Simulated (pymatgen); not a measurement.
# CaC₂: X-ray and neutron lines compared

CaC₂, orthorhombic, space group Cmcm (No. 63), with a = 3.740 Å, b = 8.727 Å and c = 4.747 Å (computed by DFT). The two patterns below are simulations from the same structure, for X-rays of 0.5 Å and neutrons of 1 Å (without magnetic scattering). The axis d doesn’t depend on the wavelength, so lines of the same planes stand at the same place.

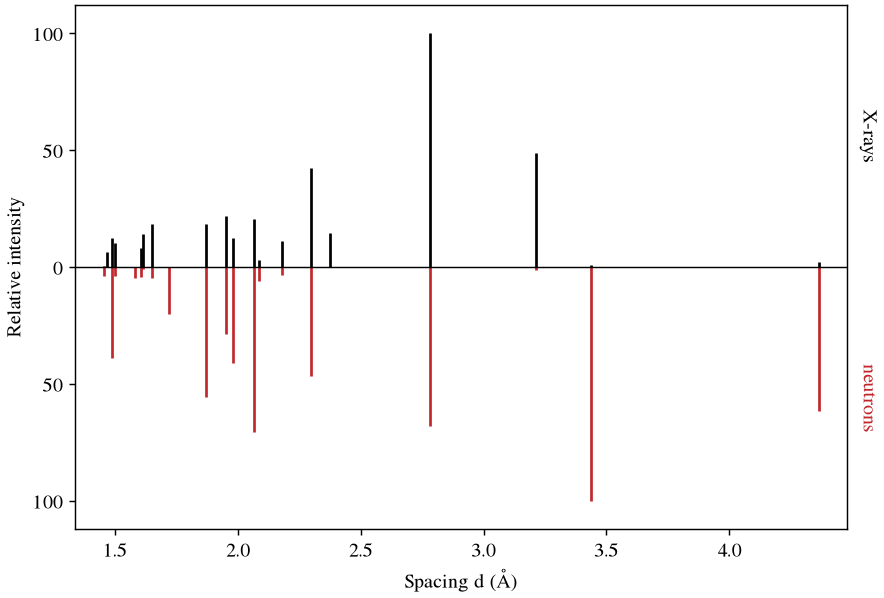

In the range that both cover, (111) (d = 2.784 Å) is the strongest line with X-rays and (110) (d = 3.437 Å) with neutrons. (110) goes from 1 % with X-rays to 100 % with neutrons. (021) goes from 49 % with X-rays to 1 % with neutrons. X-rays scatter from electrons, so Ca with 20 of them outweighs C with 6, and the atoms' scattering falls off towards small d. Neutrons scatter from nuclei, without such a fall-off, and with scattering lengths that have nothing to do with the number of electrons: 4.7 fm for Ca and 6.6 fm for C. The X-ray pattern was computed with B factors of 0.5 to 0.9 Å², the neutron pattern with the atoms at rest. Both patterns are scaled to their strongest line in the range shown; lines under about 0.5 % are missing. The structure is taken as given: this run doesn't tell whether it is the form that the compound takes at room conditions.

What the underlying runs cost (pymatgen, CaC2), all on 1 thread of Arm Neoverse N1, shared host:

| run | wall time |
| --- | --- |
| X-ray powder pattern | 1.9 s |
| neutron powder pattern | 1.9 s |
